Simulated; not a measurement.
# V_O in MgO (Fm-3m), charge +2, part 2 of 2

Wanted: the geometry of V_O at charge +2 in MgO (Fm-3m), and the states that it brings. We take a cell of 54 host atoms with 1 O taken out.

Plane-wave PAW DFT, r2SCAN; relaxation and single points of a defect supercell at fixed charge in a uniform background.

So far: Starting point; Relaxation, r2SCAN.

**3. Single point**

Level of this step: plane-wave PAW DFT, r2SCAN; single point of a charged defect supercell on the structure relaxed with r2SCAN.

The relaxed structure is kept and the sampling changed to a 2×2×2 shifted mesh. This run also reports how far each state near the gap is spread.

The sampling is now a 2×2×2 shifted mesh.

qp2.point/input.yaml reads:

```yaml
crystal:
  checkpoint: "../qp2.relax.run"
  host: checkpoint
total_charge: 2
basis:
  ecutwfc: 500
  xc_grid: 2
hamiltonian:
  xc: r2scan
kpoints:
  mp_grid: { grid: [2, 2, 2], shift: [0.5, 0.5, 0.5] }
scf:
  occupations: { method: fermi_dirac, width: 0.01 }
  max_iter: 60
output:
  forces: true
  eigenvalues: true
  charged_corrections:
    epsilon: 3.23
    static_epsilon: 10.09
    defect_position: [0.5, 0.5, 0.5]
  eigenstates: { localisation: true }
  populations: true
  band_densities: [{ bands: [v1, v1] }, { bands: [c1, c1] }]
  write_density: true
  write_potential: true
  volumetric_format: npy
  elf: true
checkpoint:
  read: "../qp2.relax.run"
  write: "../qp2.point.run"
  compress: false
  write_wavefunctions: false
  write_every: 100000
```

On the command line:

```
$ dft run input.yaml --threads 4 --pin off --max-ram 7536MiB --backend cpu --events-out ev --progress --plain --runs-dir out
```

Numbers of over 12 decimals in the logs are rounded to 6 here.

What it wrote:

```text
[...]
crystal.checkpoint: the structure is that of <dir>, a `relax` run, at its step 5: its result, under r2scan at a charge of 2 e; 53 atoms read, 0 with a starting moment; crystal.structure_sha256 for this input is
[...]
Crystal: 53 atoms, lattice volume = 501.666 Å³
Basis set: ecut = 500 eV, 12675 PW (Γ), exchange–correlation on 144×144×144 points (8 copies of the dense FFT grid, shifted against one another)
Bands: 265, of which v1, the nominal top of the filled ones, is band 212 counted from 1 (211 counted from 0)
Symmetry: 1 space group operations
[...]
k-points: 4 of 8 (time reversal used)
[...]
SCF iter   6: F=-66902.600474 eV  HF=-66902.600474 eV  |F-HF|=2.09e-8  |Δ(HF+E_count)|=   7.39e-7  Δρ=5.07e-6  dr2=8.11e-8  dr2_τ=1.34e-8  ethr=2.36e-11  ⟨swp⟩=10.0  Hψ=7367  notcnv=0
SCF 1 converged in 6 iterations: F = -66902.600474 eV  dr2 = 8.11e-8
[...]
SCF converged after 6 iterations
Free energy (F): -66902.600474 eV
[...]
Internal energy: -66902.600474 eV  (E = F + TS)
E sigma→0 (E₀):  -66902.600474 eV
Fermi energy:    9.112354 eV
[...]
--- Forces (eV/Å), atoms counted from 1 ---
  atom   1  Mg     0.00112189    -0.00097648     0.00072620
  atom   2  O     -0.00054418    -0.00296273    -0.00096770
  [... 13 atoms left out ...]
  atom  16  O      0.00154458    -0.00077711     0.00056873
  [... 11 atoms left out ...]
  atom  28  Mg    -0.00726334    -0.00582390     0.03624639
  [... 2 atoms left out ...]
  atom  31  O     -0.00267100    -0.00105634     0.00208428
  atom  32  Mg    -0.00557551     0.03559217    -0.00611708
  atom  33  O      0.01329088    -0.01417591     0.01391911
  atom  34  Mg    -0.03761881     0.00672014     0.00588240
  [... 9 atoms left out ...]
  atom  44  Mg     0.03588116    -0.00655896    -0.00664418
  atom  45  O     -0.01414741     0.01369203     0.01325760
  atom  46  Mg     0.00601364    -0.03604020     0.00613874
  [... 3 atoms left out ...]
  atom  50  Mg     0.00710659     0.00623070    -0.03603101
  [... 3 atoms left out ...]
  max |Σ_I F_I| component: 2.96e-2 eV/Å
--- Charged-cell corrections in eV (Makov–Payne, q = +2.000 e, ε = 3.230 of the electrons, 10.090 with the ions) ---
[...]
E_corr1          = +3.241013  (monopole, q²α_M/2εL)
  F Makov-Payne    = n/a  (the rows are of the electrons' constant alone; dft place-levels tells what screens the charge)
[...]
--- Band table (eV) ---
[...]
[... further k-points left out ...]
--- Löwdin populations: 53 sites ---
  site symbol       q [e]
     0     Mg      8.4213
     1      O      7.4080
  [... 13 atoms left out ...]
    15      O      7.3943
  [... 11 atoms left out ...]
    27     Mg      8.4492
  [... 2 atoms left out ...]
    30      O      7.3942
    31     Mg      8.4492
    32      O      7.3940
    33     Mg      8.4492
  [... 9 atoms left out ...]
    43     Mg      8.4493
    44      O      7.3940
    45     Mg      8.4492
  [... 3 atoms left out ...]
    49     Mg      8.4492
  [... 3 atoms left out ...]
  spilling = 0.008630 (of n_electrons = 424.000000)
--- Band densities, each state counted as filled ---
  window                                       electrons  max residual (eV)  cut levels
  bands: [v1, v1]                               2.000000             2.7e-9           1
  bands: [c1, c1]                               2.000000             1.2e-4           0
```

Run time: 99 s. Hardware: 4 threads of Arm Neoverse N1, shared host; peak memory 3.4 GiB; 6.5 min of CPU time.

Reading the cycles: dr2 is the Hartree energy of the density residual (eV), the measure of convergence; HF is the Harris–Foulkes estimate of the energy, which meets the free energy F at convergence.

Under r2SCAN at a 2×2×2 shifted mesh the largest force component on this structure is 0.04 eV/Å.

From eigenstates.tsv, first k-point; energies on the run's zero. The participation number counts the atoms that a state is spread over, of 53; bands count from 0.

| spin | band | energy (eV) | occupation | participation | largest share on | share |
| --- | --- | --- | --- | --- | --- | --- |
| both | 206 | 7.167 | 2.00 | 23.0 | O2 | 0.08 |
| both | 207 | 7.183 | 2.00 | 23.2 | O2 | 0.09 |
| both | 208 | 7.306 | 2.00 | 24.7 | O8 | 0.07 |
| both | 209 | 7.306 | 2.00 | 24.7 | O20 | 0.07 |
| both | 210 | 7.574 | 2.00 | 26.2 | O47 | 0.06 |
| both | 211 | 7.574 | 2.00 | 26.2 | O35 | 0.06 |
| both | 212 | 10.643 | 0.00 | 13.4 | Mg28 | 0.11 |
| both | 213 | 14.152 | 0.00 | 51.4 | Mg28 | 0.02 |
| both | 214 | 15.284 | 0.00 | 32.6 | Mg32 | 0.05 |
| both | 215 | 15.584 | 0.00 | 16.6 | Mg34 | 0.11 |
| both | 216 | 15.586 | 0.00 | 16.6 | Mg32 | 0.12 |

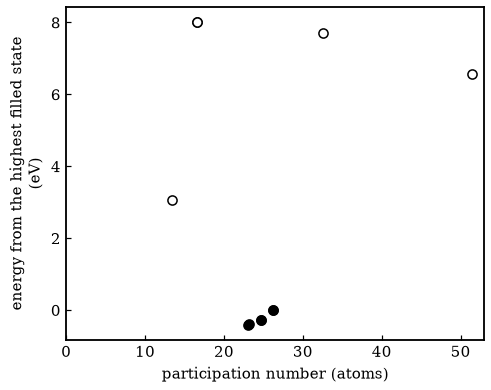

States next to the filling edge at the first k-point: energy against spread. Filled marks are occupied, open marks empty.

Under r2SCAN at the first k-point of a 2×2×2 shifted mesh, the highest filled state is spread over 26 of 53 atoms, and the lowest empty one, 3.07 eV above it, is spread over 13 of 53 atoms.

Valence electrons by atom (Löwdin), nearest atoms first, with the excess over far atoms of the same element, which can also hold differences between inequivalent host sites (the log counts sites from 0):

| atom | distance from the centre (Å) | electrons | excess |
| --- | --- | --- | --- |
| Mg50 | 2.28 | 8.449 | 0.015 |
| Mg34 | 2.28 | 8.449 | 0.015 |
| Mg32 | 2.29 | 8.449 | 0.015 |
| Mg46 | 2.29 | 8.449 | 0.015 |
| Mg44 | 2.29 | 8.449 | 0.015 |
| Mg28 | 2.29 | 8.449 | 0.015 |
| O33 | 2.91 | 7.394 | -0.020 |
| O31 | 2.91 | 7.394 | -0.020 |

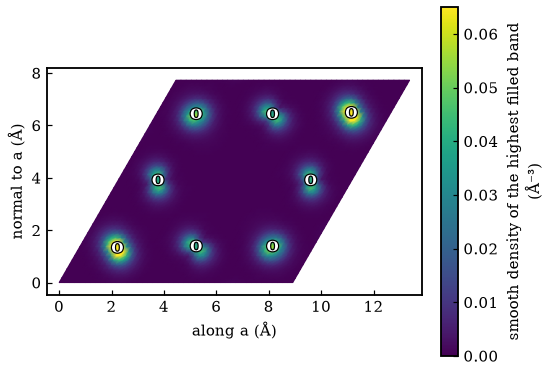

Smooth density of the highest filled band in the ac plane at fractional y = 0.500, through the centre, with atoms of O within 0.45 Å of it.

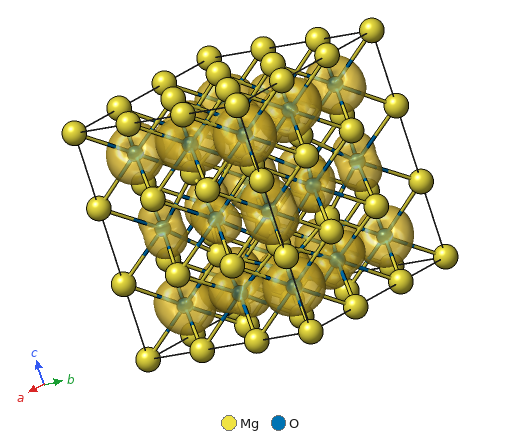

Surface of smooth density of the highest filled band = 0.01 Å⁻³, which holds about 70 % of the integral of its size. Bonds to atoms that aren't drawn are left out.

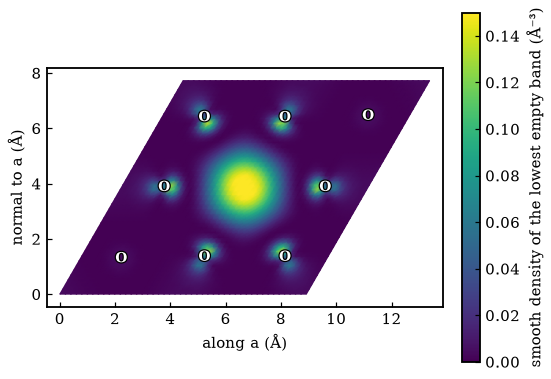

Smooth density of the lowest empty band in the ac plane at fractional y = 0.500, through the centre, with atoms of O within 0.45 Å of it.

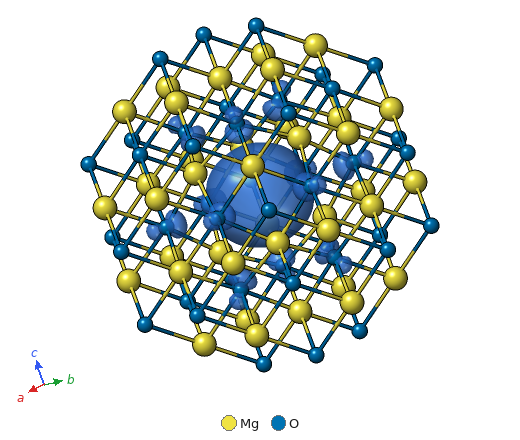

Surface of smooth density of the lowest empty band = 0.027 Å⁻³, which holds about 70 % of the integral of its size. Atoms within 5.5 Å of the centre are drawn.

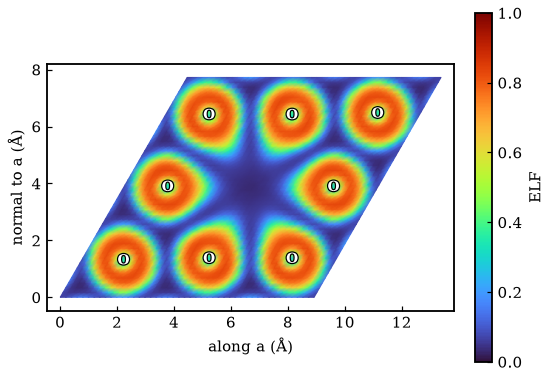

ELF in the ac plane at fractional y = 0.500, through the centre, with atoms of O within 0.45 Å of it. It is the smooth field of the valence electrons, not physical close to the nuclei.

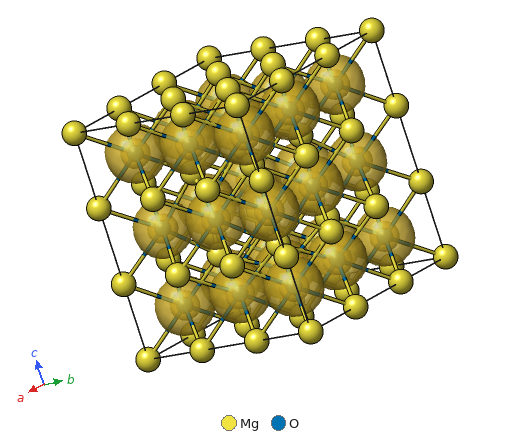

Surface of ELF = 0.76. Bonds to atoms that aren't drawn are left out.

From the caveats of place-levels on the r2SCAN run of this state at a 2×2×2 shifted mesh, each cut to its opening words:

- charge +2: its alignment with the host at atomic sites is doubtful: the cell is too small to show whether the defect's potential has decayed: take a larger one

**4. Results**

```json
{
 "charge": "+2",
 "total moment": "none, the run has no spin polarisation",
 "energy gained in the first finished relaxation of this state as set up": "3.23 eV, from the randomly displaced start",
 "largest displacement from the ideal sites": "0.19 Å",
 "atoms nearest to the centre": "Mg 2.28, Mg 2.28, Mg 2.29, Mg 2.29, Mg 2.29, Mg 2.29 Å",
 "correction by place-levels, image charge and alignment (r2SCAN)": "0.70 eV",
 "highest filled state at the first k-point": "spread over 26 of 53 atoms",
 "lowest empty state at the first k-point": "3.07 eV above it, spread over 13 of 53 atoms"
}
```

What this shows: At charge +2 the cell relaxes by 3.23 eV from its start (a figure that depends in part on that start) in its first finished relaxation; after the last one (r2SCAN) atoms stand up to 0.19 Å from the ideal sites; at the first k-point the highest filled state is spread over 26 of 53 atoms and the lowest empty one lies 3.07 eV above it. place-levels (r2SCAN) holds charge +2 at 0 μB, and puts (+2/+1) at 1.61 eV above the valence top, with a gap of 5.68 eV. The energy fell by 3.229 eV from the randomly displaced start; against the sites as typed, Mg44 ends farthest off, by 0.19 Å, once the mean shift is taken out. Against a neutral run at the same places, place-levels reads the difference in charge as narrow (0.70 Å where it is widest against the cell, wide from 1.26 Å); the carrier so read can be that of either run. Keep in mind: the images are only 8.9 Å apart; r2SCAN makes the gap too small and tends to spread out bound carriers.

[Logs are printed without paths, hosts, clocks, repeated set-up lines and the standing remarks that a program may print on its own settings, such as how far it seeks lower states.]

[Hosts, paths, dates, database ids (printed as entryN), source tags and the programs' standing remarks are cut or masked in the printed files.]

[A defect's name tells the site on which it was built; relaxed atoms can leave that site.]

[For some hosts the program warned that the k-mesh of the response run may be too coarse for force constants and the static dielectric constant; such warnings are not shown here.]
